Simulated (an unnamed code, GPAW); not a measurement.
# Polarisability and absorbance of two-dimensional MoSe2 (model structure), part 2 of 2

A sheet has no bulk dielectric constant, so the results for MoSe2 (model structure) are given per area. The structure is a model built here, which may or may not match a known phase. The cell is first relaxed with the unnamed code.

GPAW 26.7.0; DFT, PBE, plane-wave PAW (GPAW data sets), scalar-relativistic, RPA, optical limit.

So far: The starting structure; Relaxation.

## (3) Ground state

First the ground state: is it a metal or has it a gap?

This step: DFT, PBE, plane-wave PAW (GPAW data sets), scalar-relativistic, ground state (GPAW 26.7.0).

The cell differs from the one that the last finished run ended in (c 30.419 → 19.081 Å).

Contents of gs.py:

```python
from ase import Atoms
from ase.dft.bandgap import bandgap
from gpaw import GPAW, PW, FermiDirac

atoms = Atoms(['Mo', 'Se', 'Se'],
              cell=[[3.319895050432, 0.000000000000, 0.000000000000],
                    [1.659947525216, 2.875113451572, 0.000000000000],
                    [0.000000000000, 0.000000000000, 19.081150000000]],
              scaled_positions=[[0.666666666667, 0.666666666667, 0.500000000000],
                                [0.000000000000, 0.000000000000, 0.412536700700],
                                [0.000000000000, 0.000000000000, 0.587463299300]],
              pbc=[True, True, False])
atoms.calc = GPAW(mode=PW(500), xc='PBE', kpts={'size': (8, 8, 1), 'gamma': True},
                  occupations=FermiDirac(0.05), maxiter=150, txt='gs.txt')
print('energy (eV)', atoms.get_potential_energy())
print('Fermi level (eV)', atoms.calc.get_fermi_level())
print('valence electrons', atoms.calc.get_number_of_electrons())
print('gap (eV)', bandgap(atoms.calc, output=None)[0])
print('direct gap (eV)', bandgap(atoms.calc, direct=True, output=None)[0])
atoms.calc.write('gs.gpw')
```

On the command line:

```bash
$ OMP_NUM_THREADS=1 python gs.py
```

Numbers of over 12 decimals in the logs are rounded to 6 here.

Log:

```text
__  _  _
 | _ |_)|_||  |
 |__||  | ||/\| - 26.7.0

Versions:
  Python: 3.12.14
  ASE:    3.29.0
  Numpy:  2.5.5
  Scipy:  1.18.1
  Libxc:  7.0.0

Input parameters:
  mode=PW(ecut=500.0),
  kpts=MonkhorstPack(size=(8, 8, 1), gamma=True),
  maxiter=150,
  occupations=Occupations(name='fermi-dirac', width=0.05, fixmagmom=False),
  xc=XC(name='PBE')

Diagonalizing LCAO Hamiltonian
Converting LCAO to pw mode

       Se
                 Mo

       Se

Atoms  # Å, Bohr magnetons
|   | symbol |        x |        y |         z |    initial magnetic moments |
| 0 |     Mo | 3.319895 | 1.916742 |  9.540575 | ( 0.0000,  0.0000,  0.0000) |
| 1 |     Se | 0.000000 | 0.000000 |  7.871675 | ( 0.0000,  0.0000,  0.0000) |
| 2 |     Se | 0.000000 | 0.000000 | 11.209475 | ( 0.0000,  0.0000,  0.0000) |

Unit cell  # Å
| periodic |        x |        y |         z |   lengths |    angles |
|      yes | 3.319895 | 0.000000 |  0.000000 |  3.319895 | 90.000000 |
|      yes | 1.659948 | 2.875113 |  0.000000 |  3.319895 | 90.000000 |
|       no | 0.000000 | 0.000000 | 19.081150 | 19.081150 | 60.000000 |

Number of symmetries: 12
Symmetry operations  # r_c * U_cc + t_c -> r_c
|    | kind |            matrix            |
|  0 |  E   |  1, 0, 0,  0, 1, 0,  0, 0, 1 |
|  1 |  σ   |  1, 0, 0,  0, 1, 0,  0, 0,-1 |
|  2 |  σ   |  1,-1, 0,  0,-1, 0,  0, 0, 1 |
|  3 |  C2  |  1,-1, 0,  0,-1, 0,  0, 0,-1 |
|  4 |  σ   |  0, 1, 0,  1, 0, 0,  0, 0, 1 |
|  5 |  C2  |  0, 1, 0,  1, 0, 0,  0, 0,-1 |
|  6 |  C3  |  0,-1, 0,  1,-1, 0,  0, 0, 1 |
|  7 |  S3  |  0,-1, 0,  1,-1, 0,  0, 0,-1 |
|  8 |  C3  | -1, 1, 0, -1, 0, 0,  0, 0, 1 |
|  9 |  S3  | -1, 1, 0, -1, 0, 0,  0, 0,-1 |
| 10 |  σ   | -1, 0, 0, -1, 1, 0,  0, 0, 1 |
| 11 |  C2  | -1, 0, 0, -1, 1, 0,  0, 0,-1 |

BZ-sampling:
  Number of BZ points: 64
  Number of IBZ points: 10

  Monkhorst-Pack size: [8, 8, 1]
  Monkhorst-Pack shift: [0.0625, 0.0625, 0.0]

K-points  # in reciprocal-cell coordinates
|   |                                coordinates |     weight |
| 0 | (  0.00000000,   0.00000000,   0.00000000) | 0.01562500 |
| 1 | (  0.12500000,   0.12500000,   0.00000000) | 0.09375000 |
| 2 | (  0.25000000,   0.12500000,   0.00000000) | 0.09375000 |
| 3 | (  0.25000000,   0.25000000,   0.00000000) | 0.09375000 |
| 4 | (  0.37500000,  -0.25000000,   0.00000000) | 0.09375000 |
| 5 | (  0.37500000,   0.25000000,   0.00000000) | 0.18750000 |
| 6 | (  0.37500000,   0.37500000,   0.00000000) | 0.09375000 |
| 7 | (  0.50000000,   0.25000000,   0.00000000) | 0.09375000 |
| 8 | (  0.50000000,   0.37500000,   0.00000000) | 0.18750000 |
| 9 | (  0.50000000,   0.50000000,   0.00000000) | 0.04687500 |

Plane wave coefficients: 4668
Cutoff: 500.0 eV

Spin-components: 1 (collinear spins)
Bands:           20
Projectors:      16
Spin-degeneracy: 2
Datatype:        complex128

Parallelization:
  kpt:    1
  domain: 1
  band:   1

Density:
  Valence electrons: 26.0
  Components: 1
  Grid points: [ 18  18 100]
  Charge: 0.0  # |e|

Potential:
  Grid points: [ 18  18 100]

species:
  Mo:
    name:    Molybdenum
    id:
    Z:       42.0
    valence: 14
    core:    28
    charge:  0.0  # [|e|]
    compensation charges:
      type: gauss
      rc: 0.38  # [Å]
      lmax: 2
    cutoffs:
      filter: 2.16  # [Å]
      core: 1.42  # [Å]
    projectors
    | kind |    occ | energy [eV] | rcut [Å] |
    |   4s |  2.000 |     -64.307 |    1.238 |
    |   5s |  1.000 |      -4.084 |    1.238 |
    |   4p |  6.000 |     -38.491 |    1.296 |
    |   5p |  0.000 |      -1.044 |    1.296 |
    |   4d |  5.000 |      -3.754 |    1.296 |
    |    d |        |      23.458 |    1.296 |

    Using partial waves for Mo as LCAO basis

  Se:
    name:    Selenium
    id:
    Z:       34.0
    valence: 6
    core:    28
    charge:  0.0  # [|e|]
    compensation charges:
      type: gauss
      rc: 0.27  # [Å]
      lmax: 2
    cutoffs:
      filter: 1.77  # [Å]
      core: 2.67  # [Å]
    projectors
    | kind |    occ | energy [eV] | rcut [Å] |
    |   4s |  2.000 |     -17.277 |    0.847 |
    |   4p |  4.000 |      -6.512 |    1.005 |
    |    s |        |       9.935 |    0.847 |
    |    p |        |      20.699 |    1.005 |
    |    d |        |       0.000 |    0.847 |

    Using partial waves for Se as LCAO basis

Reference energy: -242341.136893  # eV

eigensolver:
  PPCG
  Converge bands: occupied
  niter=2

density mixing:
  MSR1-Mixer
  Pratt-step length: 0.05
  Maximum mixing coefficient: 0.75
  Old densities: 10
  SVD Regularization: 0.005
  Good broyden scale: 1.0
  Trust region scale: 1.0
  Backstep threshold: 4.0
  History deletion threshold: 6.0
  Fourier metric: weight=20.0, sigma=0.015

occupation numbers:
  Fermi-Dirac:
    width: 0.0500  # eV

poisson solver:
  ecut: 4000.0  # eV

xc functional:
  name: PBE with 2 nearest neighbor stencil

convergence criteria:
- Maximum [total energy] change in last 3 cyles: 0.0005 eV / valence electron
- Maximum integral of absolute [dens]ity change: 0.0001 electrons / valence electron
- Maximum integral of absolute [eigenst]ate change: 4e-08 eV^2 / valence electron
maximum number of iterations: 150

SCF iterations
|iter     |      energy | eigst |  dens |
|iter:   1||  -21.483165 | +0.22 |       |
|iter:   2||  -21.072787 | -1.39 | -1.01 |
|iter:   3||  -20.336686 | -1.23 | -1.08 |
|iter:   4||  -20.294345 | -1.99 | -1.47 |
|iter:   5||  -20.293910 | -2.98 | -1.86 |
|iter:   6||  -20.293924c| -3.89 | -2.63 |
|iter:   7||  -20.293940c| -4.78 | -3.25 |
|iter:   8||  -20.293942c| -5.59 | -3.98 |
|iter:   9||  -20.293941c| -6.34 | -4.12c|
|iter:  10||  -20.293941c| -7.14 | -4.67c|
|iter:  11||  -20.293941c| -7.60c| -5.42c|

Converged in 11 steps
Energy contributions relative to reference atoms: (reference = -242341.136893)

Energy contributions:
  Kinetic:           2.571137
  Coulomb:          -8.097448
  Zero:             -0.334357
  External:          0.000000
  Xc:              -14.433273
  Entropy:          -0.000000
  Spinorbit:         0.000000
  ----------------------------
  Free energy:     -20.293941
  Extrapolated:    -20.293941

dipole moment: (-33.869751, -19.554710, 0.000143)  # |e|*Ang

Fermi level: -0.201
Eigenvalues  # (at kpt = [0.000, 0.000, 0.000])
| band index |      eig [eV] | occ [0-2] |
|          0 |       -61.815 |     2.000 |
|        ... |               |           |
|          5 |       -14.084 |     2.000 |
|          6 |        -6.266 |     2.000 |
|          7 |        -3.041 |     2.000 |
|          8 |        -3.041 |     2.000 |
|          9 |        -2.743 |     2.000 |
|         10 |        -2.066 |     2.000 |
|         11 |        -2.066 |     2.000 |
|         12 |        -1.175 |     2.000 |
|         13 |         1.894 |     0.000 |
|         14 |         1.894 |     0.000 |
|         15 |         2.127 |     0.000 |
|         16 |         2.127 |     0.000 |
|         17 |         3.697 |     0.000 |
|         18 |         4.102 |     0.000 |
|         19 |         4.571 |     0.000 |

Gap: 1.674 eV
Transition (v -> c):
  (s=0, k=4, n=12, [0.38, -0.25, 0.00]) -> (s=0, k=4, n=13, [0.38, -0.25, 0.00])
No difference between direct/indirect transitions
vacuum-level: 4.406  # V

--- standard output ---
energy (eV) -20.293941
Fermi level (eV) -0.200803
valence electrons 26.0
gap (eV) 1.674249
direct gap (eV) 1.674249
```

This step gave:

| Item | Value |
| --- | --- |
| energy | -20.29 eV |
| Fermi energy | -0.2008 eV |
| gap on the k-mesh | 1.674 eV |
| direct gap on the mesh | 1.674 eV |
| electrons | 26 |

There is a gap, 1.67 eV on this mesh (points off the mesh can give less), so no carriers' term is needed.

## (4) Bands for the response

At the fixed density, many empty bands are solved on the mesh of the response, since the spectrum sums over them.

This step: DFT, PBE, plane-wave PAW (GPAW data sets), scalar-relativistic, bands at fixed density (GPAW 26.7.0).

Contents of nscf.py:

```python
from ase.dft.bandgap import bandgap
from gpaw import GPAW, FermiDirac

calc = GPAW('gs.gpw').fixed_density(kpts={'size': (20, 20, 1), 'gamma': True}, nbands=53, convergence={'bands': 47},
                                    occupations=FermiDirac(0.001), txt='nscf.txt')
print('gap (eV)', bandgap(calc, output=None)[0])
print('direct gap (eV)', bandgap(calc, direct=True, output=None)[0])
print('top band over the Fermi level (eV)', min(calc.get_eigenvalues(kpt=k)[46] for k in range(len(calc.get_ibz_k_points()))) - calc.get_fermi_level())
calc.write('full.gpw', mode='all')
```

On the command line:

```bash
$ OMP_NUM_THREADS=1 python nscf.py
```

Log:

```text
Diagonalizing LCAO Hamiltonian
Converting LCAO to pw mode
convergence criteria:
- Maximum integral of absolute [eigenst]ate change: 4e-08 eV^2 / valence electron
maximum number of iterations: 150

SCF iterations
|iter     |      energy | eigst |  dens |
|iter:   1||             | +3.46 |       |
|iter:   2||             | +2.10 |       |
|iter:   3||             | +1.17 |       |
|iter:   4||             | +0.15 |       |
|iter:   5||             | -0.77 |       |
|iter:   6||             | -1.68 |       |
|iter:   7||             | -2.49 |       |
|iter:   8||             | -3.29 |       |
|iter:   9||             | -4.00 |       |
|iter:  10||             | -4.67 |       |
|iter:  11||             | -5.23 |       |
|iter:  12||             | -5.71 |       |
|iter:  13||             | -6.12 |       |
|iter:  14||             | -6.50 |       |
|iter:  15||             | -6.91 |       |
|iter:  16||             | -7.29 |       |
|iter:  17||             | -7.64c|       |
SCF steps: 17
  __  _  _
 | _ |_)|_||  |
 |__||  | ||/\| - 26.7.0

Versions:
  Python: 3.12.14
  ASE:    3.29.0
  Numpy:  2.5.5
  Scipy:  1.18.1
  Libxc:  7.0.0

Input parameters:
  mode=PW(ecut=500.0),
  convergence={'bands': 47},
  gpts=array([ 18,  18, 100]),
  kpts=MonkhorstPack(size=(20, 20, 1), gamma=True),
  maxiter=150,
  nbands=53,
  occupations=Occupations(name='fermi-dirac', width=0.001, fixmagmom=False),
  parallel={},
  xc=XC(name='PBE')

--- standard output ---
gap (eV) 1.480383
direct gap (eV) 1.480383
top band over the Fermi level (eV) 17.389122
```

Read-outs, printed or worked out from the files:

| Item | Value |
| --- | --- |
| gap on the k-mesh | 1.480 eV |
| direct gap on the mesh | 1.480 eV |

## (5) Dielectric function, RPA

Transitions between filled and empty bands, summed over the zone, give the optical response, so mesh, band count and broadening shape it.

The induced potential is part of this response.

This step: DFT, PBE, plane-wave PAW (GPAW data sets), scalar-relativistic, RPA, optical limit (GPAW 26.7.0).

Contents of df.py:

```python
from gpaw.response.df import DielectricFunction

df = DielectricFunction('full.gpw', frequencies={'type': 'nonlinear', 'domega0': 0.03, 'omega2': 8},
                        ecut=60,
                        eta=0.2,
                        nbands=47,
                        truncation='2D',
                        txt='df.txt')
for direction in ['x', 'z']:
    df.get_polarizability(xc='RPA', direction=direction, filename=f'df_{direction}.csv')
```

On the command line:

```bash
$ OMP_NUM_THREADS=1 python df.py
```

Log:

```text
Using integrator: PointIntegrator
NonLinearFrequencyDescriptor(from 0.000 to 83.625 eV, 524 points)
Nonperiodic BCs:  [False False  True]
Using integrator: PointIntegrator
NonLinearFrequencyDescriptor(from 0.000 to 83.625 eV, 524 points)
Nonperiodic BCs:  [False False  True]

Calculating chi0 body with:
    Ground state adapter containing:
    Number of spins: 1
    Number of kpoints: 400
    Number of irreducible kpoints: 44
    Number of completely occupied states: 13
    Number of partially occupied states: 13

    Linear response parametrization:
    q_c: [0.0, 0.0, 0.0]
    Number of frequency points: 524
    Planewave cutoff: 60.0
    Number of bands: 47
    Number of planewaves: 193
    Broadening (eta): 0.2

Integrating chi0 body.

Symmetries of q_c:
    Direct symmetries (Uq -> q): 12
    Indirect symmetries (TUq -> q): 12
In total 24 allowed symmetries.

44 groups of equivalent kpoints. 89.0% reduction.

Integral kind: spectral function

Calculating chi0 optical extensions with:
    Ground state adapter containing:
    Number of spins: 1
    Number of kpoints: 400
    Number of irreducible kpoints: 44
    Number of completely occupied states: 13
    Number of partially occupied states: 13

    Linear response parametrization:
    Number of frequency points: 524
    Planewave cutoff: 60.0
    Number of bands: 47
    Number of planewaves: 193
    Broadening (eta): 0.2
Integrating chi0 head and wings.

Symmetries of q_c:
    Direct symmetries (Uq -> q): 12
    Indirect symmetries (TUq -> q): 12
In total 24 allowed symmetries.

44 groups of equivalent kpoints. 89.0% reduction.

Integral kind: spectral function wings
```

This step gave:

```
static polarisability along x : 7.166 Å
strongest absorbance peak     : 3.204 eV
peak absorbance               : 17.10 %
```

Some rows of df_x.csv (energy; Re and Im without local fields; Re and Im with them):

```text
0.000000, 7.649873, -0.000000, 7.166328, -0.000000
0.460735, 7.849925, 0.188640, 7.342859, 0.165460
0.943989, 8.621563, 0.551424, 8.015167, 0.471059
1.451455, 10.191585, 2.417408, 9.414507, 1.939894
1.984998, 10.623506, 5.253556, 10.179560, 4.212501
2.546682, 5.457838, 9.667469, 6.773997, 10.036698
3.138794, 2.926618, 9.695380, 2.781351, 10.435437
3.763875, 1.145249, 7.831783, 0.319641, 7.793708
4.424758, -0.792054, 6.116791, -1.259813, 5.529846
5.124608, -1.029718, 4.745565, -1.012706, 4.115649
5.866977, -2.429793, 4.170797, -1.966181, 4.225610
6.655862, -1.644907, 1.967552, -1.631883, 1.962538
7.495775, -0.767371, 1.256531, -0.912573, 1.270153
8.391833, -0.124653, 1.443477, -0.369285, 1.348620
9.349861, 0.380109, 2.380595, 0.114921, 1.939163
10.376517, -0.731283, 2.342265, -0.678462, 1.904581
11.479449, -1.461444, 1.694060, -1.260002, 1.494363
12.667487, -1.180389, 1.342660, -0.983779, 1.169443
13.950874, -1.113406, 0.958757, -0.912122, 0.816599
```

Values under the direct gap are tails of Lorentzian lines. The absorbance of the free sheet, E ∥ x by photon energy; read off at these points:

```tsv
photon energy (eV)	absorbance of the free sheet, E ∥ x (%)
0.0	0
1.0	0.338
2.0	5.19
3.0	16.5
3.2	17.1
4.0	15.2
5.0	11.9
5.8	13.8
6.0	12.3
7.0	7.49
8.0	6.97
9.0	7.81
9.8	12.3
10.0	11.8
11.0	10.9
12.0	8.84
13.0	7.69
14.0	6.70
```

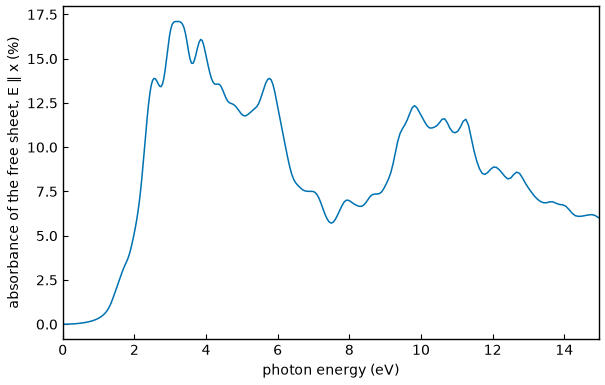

Absorbance of the free sheet, E ∥ x against photon energy.

Values under the direct gap are tails of Lorentzian lines. Im polarisability per area against photon energy; read off at these points:

```tsv
photon energy (eV)	E ∥ x (Å)	E ∥ z (Å)
0.0	0	0
1.0	0.533	7.7e-4
2.0	4.32	0.00207
2.5	10.1	0.00467
3.0	10.5	0.0117
4.0	7.07	0.0189
5.0	4.24	0.0209
6.0	3.69	0.0490
7.0	1.82	0.0592
8.0	1.47	0.0916
9.0	1.48	0.0895
9.8	2.26	0.115
10.0	2.11	0.118
11.0	1.75	0.118
12.0	1.27	0.127
13.0	1.01	0.156
14.0	0.808	0.174
14.6	0.706	0.216
```

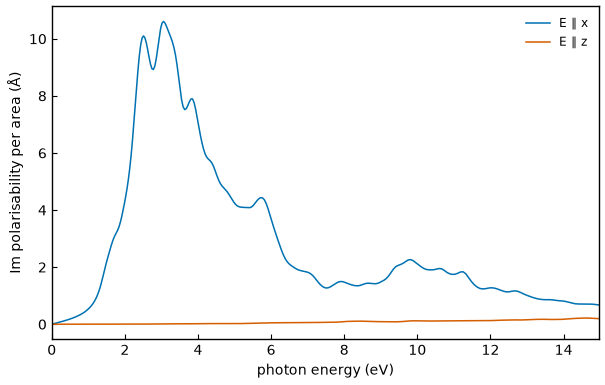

Im polarisability per area against photon energy.

The Re polarisability per area by photon energy:

```tsv
photon energy (eV)	E ∥ x (Å)	E ∥ z (Å)
0	7.17	0.410
1	8.14	0.411
2	10.2	0.418
3	4.51	0.427
4	-1.17	0.437
5	-1.15	0.447
6	-2.31	0.460
7	-1.35	0.468
8	-0.599	0.489
9	-0.0209	0.464
10	-0.647	0.479
11	-0.877	0.490
12	-0.985	0.514
13	-1.06	0.535
14	-0.916	0.561
```

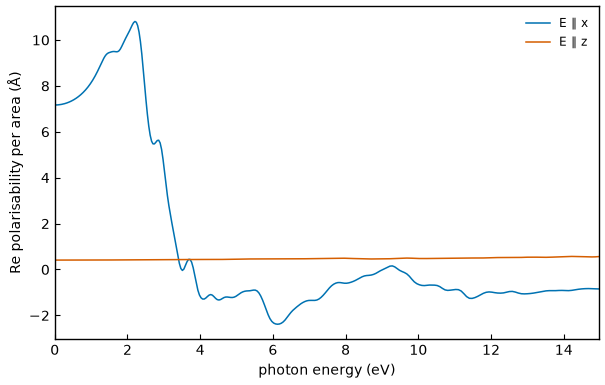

Re polarisability per area against photon energy.

The most distinct maxima of the absorbance of the free sheet, E ∥ x lie at 3.22, 5.77 and 9.82 eV, the highest at 3.22 eV. 

## (6) Outcome

```yaml
static_polarisability_along_x: 7.17 Å
strongest_absorbance_peak: 3.20 eV
peak_absorbance: 17.1 %
```

In words: At this level (PBE, RPA) the MoSe2 sheet has a static in-plane polarisability of 7.17 Å and absorbs 9.2 % of green light at normal incidence. In the base run the highest peak of the absorbance is 17.1 % of normally incident light, at 3.20 eV (E ∥ x, up to 15 eV). On the mesh the gap is 1.48 eV and the least direct gap 1.48 eV. Excitons and phonon-assisted transitions are missing; PBE gaps are as a rule too small, which pulls the onset down and the polarisability up. The sum runs over mesh points, so small or evenly spaced maxima can still be ripples of the mesh. GPAW gives the polarisability directly, with the Coulomb interaction cut off across the sheet. The mesh misses the corner K of the hexagonal zone, so gaps read from it can be too wide where band edges lie there. In this version of GPAW the matrix elements of the optical limit are incomplete, which can lower ε − 1 by up to a tenth where first-row anions or d states rule, and shift it by more in d metals. Besides steps told in other documents, this task had 1 run with a known fault of program or setting; those not told in a step above aren't shown.

[Machine, clock and banner lines and Python warnings are left out of the logs.]

[Logs are printed without paths, hosts, clocks, repeated set-up lines and the standing remarks that a program may print on its own settings, such as how far it seeks lower states.]

[Hosts, paths, dates, database ids (printed as entryN), source tags and the programs' standing remarks are cut or masked in the printed files.]
